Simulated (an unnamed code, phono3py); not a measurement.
**KCl (Sylvite, Fm-3m): lattice thermal conductivity**

Aim: the lattice thermal conductivity of KCl (Sylvite) against temperature, and which phonons carry it.

Measurements to reproduce:
- thermal conductivity 7.1 W/m/K near room temperature (given in “Combining the AFLOW GIBBS and Elastic Libraries to efficiently and robustly screen thermo-mechanical properties of solids”, 2017, arXiv:1611.05714)
- thermal conductivity 7.1 W/m/K near room temperature (given in “Predicting the lattice thermal conductivity of solids by solving the Boltzmann transport equation: AFLOW - AAPL an automated, accurate and efficient framework”, 2017, arXiv:1611.05481)

Program: the unnamed code. Level of theory: DFT LDA, scalar-relativistic, plane waves, PAW; PAW set soft_1. Results are calculated unless marked as measured.

## 1. Set-up

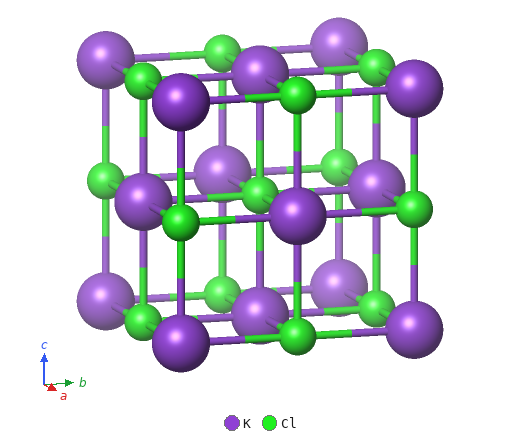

Start, viewed slightly off an axis; potassium purple, chlorine green. This picture shows the conventional cell, with its axes. Some periodic images of atoms are drawn too.

As a file:

```cif
data_structure
_symmetry_space_group_name_H-M 'Fm-3m'
_symmetry_Int_Tables_number 225
_cell_length_a 6.2929
_cell_length_b 6.2929
_cell_length_c 6.2929
_cell_angle_alpha 90.000
_cell_angle_beta 90.000
_cell_angle_gamma 90.000
_cell_volume 249.21
loop_
_atom_site_label
_atom_site_type_symbol
_atom_site_symmetry_multiplicity
_atom_site_Wyckoff_symbol
_atom_site_fract_x
_atom_site_fract_y
_atom_site_fract_z
_atom_site_occupancy
K1 K 4 a 0.00000 0.00000 0.00000 1
Cl1 Cl 4 b 0.50000 0.00000 0.00000 1
```

## 2. A first coarse run

Before spending time, one coarse run tells the gap and the pressure of the starting cell.

input.yaml

```yaml
crystal:
  lattice:
    - [0.0, 3.14647, 3.14647]
    - [3.14647, 0.0, 3.14647]
    - [3.14647, 3.14647, 0.0]
  atoms:
    - { symbol: K, position: [0.0, 0.0, 0.0] }
    - { symbol: Cl, position: [0.5, 0.5, 0.5] }
kpoints:
  mp_grid: { grid: [6, 6, 6] }
hamiltonian:
  xc: lda
  pseudopotentials: { kind: paw, paw: { folder: soft_1 }, xc_functional: pbe }
scf:
  occupations: { method: gaussian, width: 0.1 }
  lower_state_search: "off"
output:
  forces: true
  stress: true
  eigenvalues: true
```

Started as:

```
> dft run input.yaml --threads 8 --pin off --max-ram 19456MiB --backend cpu --events-out ev --progress --plain --runs-dir out
```

Numbers of over 12 decimals in the logs are rounded to 6 here.

What it wrote:

```text
Engine: dft, x86_64-unknown-linux-gnu
Pseudopotentials: kind: paw
Pseudopotential: K, paw, valence charge 9, recommended cutoff 420 eV (normal), soft_1/K.paw
Pseudopotential: Cl, paw, valence charge 7, recommended cutoff 420 eV (normal), soft_1/Cl.paw
Functional definition: SPW92
  exchange = slater_x
  correlation = pw_c
Crystal: 2 atoms, lattice volume = 62.302 Å³
Basis set: ecut = 420 eV, 1243 PW (Γ)
Bands: 12, of which v1, the nominal top of the filled ones, is band 8 counted from 1 (7 counted from 0)
Symmetry: 48 space group operations
Space group: Fm-3m (ITA 225), of the structure as read, at distance tolerance 4.0e-5 Å
k-points: 16 of 216
Non-local potential: K, projectors of the file, l = 0: 3, l = 1: 2, l = 2: 2
Non-local potential: Cl, projectors of the file, l = 0: 2, l = 1: 2, l = 2: 1
PAW form: soft (Blöchl's): semilocal exchange-correlation on the pseudo side does not see the compensation charge
PAW frozen core: K, regenerated for the run's functional, and the local potential with it (the file was generated under x = pbe(κ = 0.804, μ = 0.219515), c = pbe(β = 0.066725))
PAW frozen core: Cl, regenerated for the run's functional, and the local potential with it (the file was generated under x = pbe(κ = 0.804, μ = 0.219515), c = pbe(β = 0.066725))
PAW one-centre angular grid: K, 110 points (default); XC on 64 Gauss nodes
PAW one-centre angular grid: Cl, 110 points (default); XC on 64 Gauss nodes
Initial density: superposition of atomic densities (chi_scale 0.1, normalization cell, long waves kept (reshape's long-wave potential 0.00 eV rms))
Initial wavefunctions: pseudopotential atomic-orbital guess
Functional: x = slater, c = lda
SCF iter   1: F=—  HF=-2545.164580 eV  |F-HF|=—  |Δ(HF+E_count)|=         —  Δρ=4.65e-2  dr2=2.20e0  ethr=3.10e-3  ⟨swp⟩=6.4  Hψ=1267  notcnv=0
preconditioner: auto → none  [insulator: Δε(μ)=3.520 eV  Ē_g=14.812 eV  σ=0.100 eV  W_gap=1.00  n_scr=14 (ndim 8)  ℏωp=17.6 eV  f_vac=0.000  D(μ)=0.00/eV (n_scr^D=0)  ε∞_Penn≈2.4]
SCF iter   2: F=—  HF=-2544.298847 eV  |F-HF|=—  |Δ(HF+E_count)|=   8.66e-1  Δρ=1.29e-2  dr2=1.54e-1  ethr=3.10e-3  ⟨swp⟩=4.1  Hψ=597  notcnv=0
SCF iter   3: F=—  HF=-2544.251971 eV  |F-HF|=—  |Δ(HF+E_count)|=   4.69e-2  Δρ=4.09e-3  dr2=1.28e-2  ethr=9.62e-4  ⟨swp⟩=2.2  Hψ=313  notcnv=0
SCF iter   4: F=—  HF=-2544.250812 eV  |F-HF|=—  |Δ(HF+E_count)|=   1.16e-3  Δρ=1.16e-3  dr2=8.11e-4  ethr=8.01e-5  ⟨swp⟩=2.0  Hψ=291  notcnv=0
SCF iter   5: F=—  HF=-2544.251022 eV  |F-HF|=—  |Δ(HF+E_count)|=   2.10e-4  Δρ=8.48e-5  dr2=6.01e-6  ethr=5.07e-6  ⟨swp⟩=2.1  Hψ=316  notcnv=0
SCF iter   6: F=—  HF=-2544.251021 eV  |F-HF|=—  |Δ(HF+E_count)|=   8.71e-7  Δρ=1.90e-5  dr2=1.98e-7  ethr=3.76e-8  ⟨swp⟩=2.0  Hψ=253  notcnv=0
SCF iter   7: F=-2544.251021 eV  HF=-2544.251021 eV  |F-HF|=1.10e-9  |Δ(HF+E_count)|=   6.63e-8  Δρ=2.79e-6  dr2=2.14e-9  ethr=6.25e-10  ⟨swp⟩=7.5  Hψ=1180  notcnv=0
SCF 1 converged in 7 iterations: F = -2544.251021 eV  dr2 = 2.14e-9
  greatest PAW one-centre occupation: 0.985 electrons in one spin orbital (limit 2), on the K atom at site 0 (counted from 0), in its partial waves of l = 0
SCF converged after 7 iterations
Free energy (F): -2544.251021 eV
Harris-Foulkes:  -2544.251021 eV  (|F-HF|=1.10e-9)
Internal energy: -2544.251021 eV  (E = F + TS)
E sigma→0 (E₀):  -2544.251021 eV
Fermi energy:    2.953140 eV
--- Per-component energies (eV) ---
  E_band       = -134.663773
  E_kinetic    = 407.038212
  E_local      = -831.980399  (includes V_loc(G=0)·N_el)
  E_nonlocal   = 48.271852
  E_hartree    = 278.739379
  E_xc         = -239.669229
  E_vxc        = -280.306987  (∫ρ·V_xc dr)
  E_paw        = -1368.078293  (= ΣΔE_a)
  E_vpaw       = -35.165845  (= ΣTr[D̂ρ^β])
  E_aug_tail   = 0.000111  (compensation charges beyond the density's cutoff)
  E_ewald      = -839.020646
  E_core_change = 0.447992  (= ΣΔE_core)
  E_smearing   = -0.000000  (= −TS)
  E_closure    = 0.000000  (closes the sum)
  Σ components = -2544.251021   (vs F -2544.251021, Δ=0.00e0)
--- Forces (eV/Å), atoms counted from 1 ---
  atom   1  K     -0.00000000     0.00000000     0.00000000
  atom   2  Cl     0.00000000    -0.00000000     0.00000000
  max |Σ_I F_I| component: 5.32e-30 eV/Å
--- Stress (GPa, compression-positive) ---
       -1.958079      -0.000000      -0.000000
        0.000000      -1.958079      -0.000000
        0.000000       0.000000      -1.958079
  P = ⅓ Tr σ = -1.9581 GPa (-19.581 kbar)
--- Band table (eV; the first three rows and the last of 16) ---
  k-point 0: bands = [... 4 lower, -9.9584, 0.5797, 0.5797, 0.5797, 5.3243, 8.6564, 8.6564, 8.6564]
  k-point 1: bands = [... 4 lower, -9.8926, 0.2363, 0.4883, 0.4883, 5.9806, 8.4597, 9.0033, 9.0033]
  k-point 2: bands = [... 4 lower, -9.7708, -0.3153, 0.3160, 0.3160, 7.2197, 8.5035, 9.9442, 9.9442]
  k-point 15: bands = [... 4 lower, -9.9041, -0.0277, 0.1297, 0.1990, 7.4801, 9.1411, 9.2857, 10.4616]
```

Run time: 0.59 s. Hardware: 8 threads of Intel Xeon at 2.70GHz, shared host; peak memory 0.32 GiB; 1.8 s of CPU time.

Numbers from this step:

```yaml
pressure: -1.958 GPa
gap_on_the_k_mesh: 4.745 eV
volume_per_atom: 31.15 Å³/atom
```

The start is under -2.0 GPa at this level and looks like an insulator or semiconductor on this mesh.

## 3. Relaxation

The vibrations must be taken about the equilibrium of this functional, not about the starting cell, so the structure is relaxed.

input.yaml, the sections that differ from step 2:

```yaml
scf:
  occupations: { method: gaussian, width: 0.02 }
  lower_state_search: "off"
output:
  forces: true
  stress: true
  eigenvalues: true
  write_density: true
  write_potential: true
  elf: true
  volumetric_format: npy
relax:
  adjacent_minimum: "off"
  f_tol: 0.005
  max_steps: 80
  cell: { stress_tol: 0.05 }
# crystal, kpoints, hamiltonian: as in step 2
```

What it wrote:

```text
[...]
Crystal: 2 atoms, lattice volume = 62.302 Å³
Basis set: ecut = 420 eV, 1243 PW (Γ)
Bands: 12, of which v1, the nominal top of the filled ones, is band 8 counted from 1 (7 counted from 0)
Symmetry: 48 space group operations
[...]
k-points: 16 of 216
[...]
SCF iter   1: F=—  HF=-2545.164579 eV  |F-HF|=—  |Δ(HF+E_count)|=         —  Δρ=4.65e-2  dr2=2.20e0  ethr=3.10e-3  ⟨swp⟩=7.0  Hψ=1348  notcnv=0
[...]
SCF iter   7: F=-2544.251021 eV  HF=-2544.251021 eV  |F-HF|=9.82e-10  |Δ(HF+E_count)|=   4.29e-8  Δρ=2.99e-6  dr2=2.32e-9  ethr=6.25e-10  ⟨swp⟩=10.7  Hψ=1537  notcnv=0
SCF 1 converged in 7 iterations: F = -2544.251021 eV  dr2 = 2.32e-9
[...]
relax step   1: F+E_penalty+E_count = -2544.25102100 eV  Δ(F+E_penalty+E_count) = +0.000e0 eV  max|allowed force component| = 3.432e-29 eV/Å  Δτ_max = 0.0000 Å  P = -1.958 GPa  Ω = 62.302 Å³  (7 SCF iters, dr2 threshold 1.00e-7 eV, accepted)
Crystal: 2 atoms, lattice volume = 58.818 Å³
Basis set: ecut = 420 eV, 1139 PW (Γ)
[...]
iter 1 solved again at ethr=1.62e-5 eV; its pass at ethr=3.10e-3 eV (dr2=2.59e-3 eV) is discarded
[...]
SCF iter   6: F=-2544.284164 eV  HF=-2544.284164 eV  |F-HF|=4.04e-9  |Δ(HF+E_count)|=   1.79e-8  Δρ=2.99e-6  dr2=7.94e-9  ethr=1.25e-9  ⟨swp⟩=9.6  Hψ=1381  notcnv=0
SCF 2 converged in 6 iterations: F = -2544.284164 eV  dr2 = 7.94e-9
relax step   2: F+E_penalty+E_count = -2544.28416390 eV  Δ(F+E_penalty+E_count) = -3.314e-2 eV  max|allowed force component| = 3.780e-30 eV/Å  Δτ_max = 0.0000 Å  P = -1.021 GPa  Ω = 58.818 Å³  energy of the carried Pulay correction = +1.078e-4 eV  (6 SCF iters, dr2 threshold 2.00e-7 eV, accepted)
Crystal: 2 atoms, lattice volume = 55.442 Å³
Basis set: ecut = 420 eV, 1067 PW (Γ)
[...]
SCF iter   5: F=-2544.292777 eV  HF=-2544.292777 eV  |F-HF|=1.42e-8  |Δ(HF+E_count)|=   1.38e-7  Δρ=9.16e-6  dr2=2.65e-8  ethr=1.25e-9  ⟨swp⟩=10.6  Hψ=1511  notcnv=0
SCF 3 converged in 5 iterations: F = -2544.292777 eV  dr2 = 2.65e-8
relax step   3: F+E_penalty+E_count = -2544.29277741 eV  Δ(F+E_penalty+E_count) = -8.614e-3 eV  max|allowed force component| = 4.750e-30 eV/Å  Δτ_max = 0.0000 Å  P = +0.293 GPa  Ω = 55.442 Å³  energy of the carried Pulay correction = +2.183e-4 eV  (5 SCF iters, dr2 threshold 2.00e-7 eV, accepted)
[...]
relax step   4: F+E_penalty+E_count = -2544.29333779 eV  Δ(F+E_penalty+E_count) = -5.604e-4 eV  max|allowed force component| = 1.835e-30 eV/Å  Δτ_max = 0.0000 Å  P = -0.028 GPa  Ω = 56.161 Å³  energy of the carried Pulay correction = +1.943e-4 eV  (4 SCF iters, dr2 threshold 2.00e-7 eV, accepted)
[...]
SCF iter   1: F=—  HF=-2544.293186 eV  |F-HF|=—  |Δ(HF+E_count)|=         —  Δρ=6.75e-5  dr2=3.48e-7  ethr=1.10e-6  ⟨swp⟩=2.9  Hψ=1895  notcnv=0
eigensolver tolerance schedule: the retry pair's looser diagonalisation over-reported the residual by 502.88 of it (diagonalisation noise at 0.22 of the residual, at the tolerance the schedule requests for it); recorded, not acted on — ethr = c·dr2/N_el stays at c = 1.0e-1
[...]
SCF iter   2: F=—  HF=-2544.293184 eV  |F-HF|=—  |Δ(HF+E_count)|=   1.91e-6  Δρ=3.28e-5  dr2=7.45e-8  ethr=2.18e-9  ⟨swp⟩=2.1  Hψ=310  notcnv=0
[...]
SCF iter   5: F=-2544.293184 eV  HF=-2544.293184 eV  |F-HF|=4.55e-12  |Δ(HF+E_count)|=  8.19e-12  Δρ=1.27e-7  dr2=7.14e-12  ethr=1.00e-12  ⟨swp⟩=6.1  Hψ=824  notcnv=0
SCF 5 converged in 5 iterations: F = -2544.293184 eV  dr2 = 7.14e-12
relax step   5: F+E_penalty+E_count = -2544.29318362 eV  Δ(F+E_penalty+E_count) = +1.542e-4 eV  max|allowed force component| = 2.284e-30 eV/Å  Δτ_max = 0.0000 Å  P = -0.030 GPa  Ω = 56.161 Å³  stress off target by 2.99e-2 GPa  SCF on the basis re-selected at this cell (its energy is not comparable with the rows above)  (5 SCF iters)
basis re-selected at this cell: Δ(F+E_penalty+E_count) = +1.542e-4 eV, ΔP = -0.002 GPa vs the last step (what re-selecting the basis moved, of the pressure what is left beyond the Pulay correction that the steps carried, after the strain that the cell walked since its last selection, with what the two solves' SCF thresholds leave and, on support functions, any second-order correction that the steps lacked; it is no m [...]
SCF converged after 5 iterations
Free energy (F): -2544.293184 eV
[...]
Internal energy: -2544.293184 eV  (E = F + TS)
E sigma→0 (E₀):  -2544.293184 eV
Fermi energy:    3.878693 eV
[...]
--- Stress (GPa, compression-positive) ---
       -0.029924      -0.000000       0.000000
       -0.000000      -0.029924      -0.000000
       -0.000000      -0.000000      -0.029924
  P = ⅓ Tr σ = -0.0299 GPa (-0.299 kbar)
--- Band table (eV; the first three rows and the last of 16) ---
  k-point 0: bands = [... 4 lower, -8.9907, 1.3244, 1.3244, 1.3244, 6.4329, 9.4246, 9.4246, 9.4246]
  k-point 1: bands = [... 4 lower, -8.9049, 0.9184, 1.2056, 1.2056, 7.1507, 9.2523, 9.8095, 9.8095]
  k-point 2: bands = [... 4 lower, -8.7458, 0.2690, 0.9845, 0.9845, 8.3656, 9.4902, 10.8591, 10.8591]
  k-point 15: bands = [... 4 lower, -8.9211, 0.6563, 0.7851, 0.9029, 8.2214, 10.1857, 10.5322, 11.6442]
--- Relaxed structure (4 steps of the walk, 4 accepted, 1 SCFs on fresh bases) ---
  F+E_penalty+E_count = -2544.29318362 eV   max|allowed force component| = 2.284e-30 eV/Å   (the final SCF, on the basis selected at the relaxed cell)
  cell:  # Å, volume = 56.1606 Å³
    - [0, 3.039489, 3.039489]
    - [3.039489, 0, 3.039489]
    - [3.039489, 3.039489, 0]
  atoms:
    - { symbol: K, position: [0, 0, 0] }
    - { symbol: Cl, position: [0.5, 0.5, 0.5] }
```

Run time: 2.3 s. Hardware: 8 threads; peak memory 0.36 GiB.

The steps of the relaxation:

| step | energy less that of the first step (eV) | largest force component (eV/Å) | pressure (GPa) | volume (Å³) |
| --- | --- | --- | --- | --- |
| 1 | 0.0000 | 0.0000 | -1.96 | 62.30 |
| 2 | -0.0331 | 0.0000 | -1.02 | 58.82 |
| 3 | -0.0418 | 0.0000 | 0.29 | 55.44 |
| 4 | -0.0423 | 0.0000 | -0.03 | 56.16 |
| 5* | -0.0422 | 0.0000 | -0.03 | 56.16 |

Relaxation steps marked * repeat the geometry before them on a plane-wave basis chosen anew for their cell, so energy and pressure can jump there.

Forces are held to the 48 operations that the run works with; a distortion that breaks them can't arise in this run.

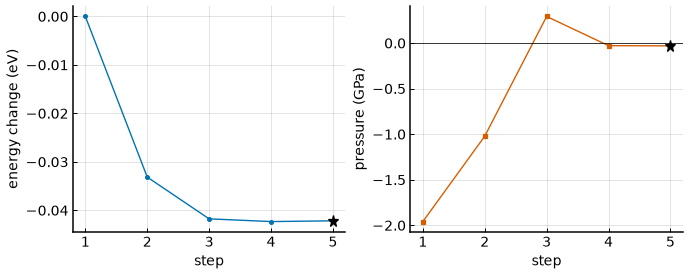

Energy and pressure along the relaxation. Stars mark steps on a basis chosen anew.

| conventional cell, symmetrised | before | after | change |
| --- | --- | --- | --- |
| a (Å) | 6.293 | 6.079 | -3.4 % |
| b (Å) | 6.293 | 6.079 | -3.4 % |
| c (Å) | 6.293 | 6.079 | -3.4 % |
| volume (Å³/atom) | 31.15 | 28.08 | -9.9 % |

Final coordinates:

```xyz
2
Lattice="0.0000 3.0395 3.0395 3.0395 0.0000 3.0395 3.0395 3.0395 0.0000" Properties=species:S:1:pos:R:3 pbc="T T T"
K     0.0000    0.0000    0.0000
Cl    3.0395    3.0395    3.0395
```

This step gave:

| Quantity | Value |
| --- | --- |
| pressure | -0.02992 GPa |
| gap on the k-mesh | 5.109 eV |
| volume per atom | 28.08 Å³/atom |

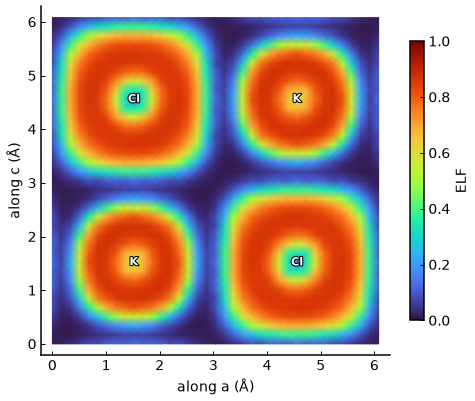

ELF in the ac plane of the conventional cell at fractional y = 0.000, with atoms of K and Cl within 0.2 Å of it. It is the smooth field of the valence electrons, not physical close to the nuclei. The map starts off the cell's origin, so that atoms lie inside it.

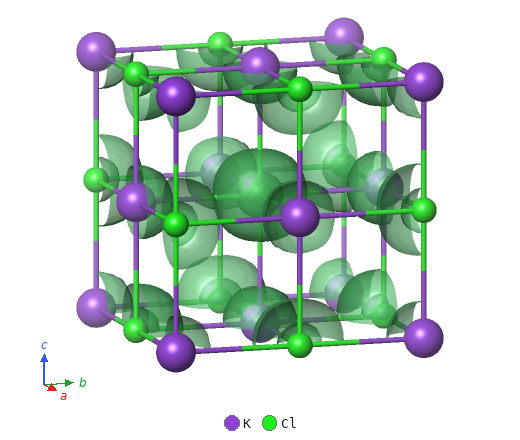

Surface of ELF = 0.79.

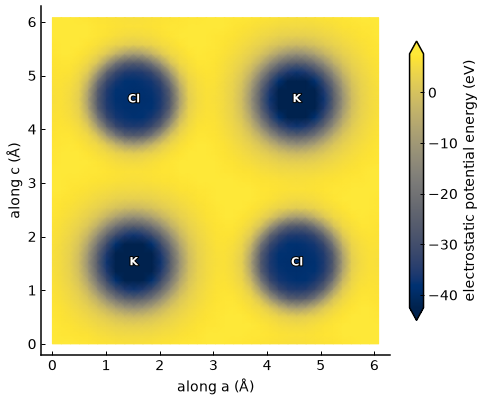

Electrostatic potential energy in the ac plane of the conventional cell at fractional y = 0.000, with atoms of K and Cl within 0.2 Å of it. With pseudopotentials it is smooth inside the atoms' cores, unlike the true potential. The map starts off the cell's origin, so that atoms lie inside it.

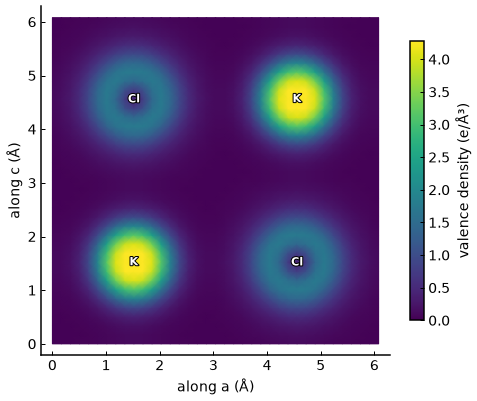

Valence density in the ac plane of the conventional cell at fractional y = 0.000, with atoms of K and Cl within 0.2 Å of it. It is the smooth field of the valence electrons, not physical close to the nuclei. The map starts off the cell's origin, so that atoms lie inside it.

The relaxation ends with a pressure of -0.03 GPa.

[end of part 1 of 4]

[Logs are printed without paths, hosts, clocks, repeated set-up lines and the standing remarks that a program may print on its own settings, such as how far it seeks lower states.]

[Hosts, paths, dates, database ids (printed as entryN), source tags and the programs' standing remarks are cut or masked in the printed files.]

[A step with changed settings may run another functional than the one named; its input shows which.]
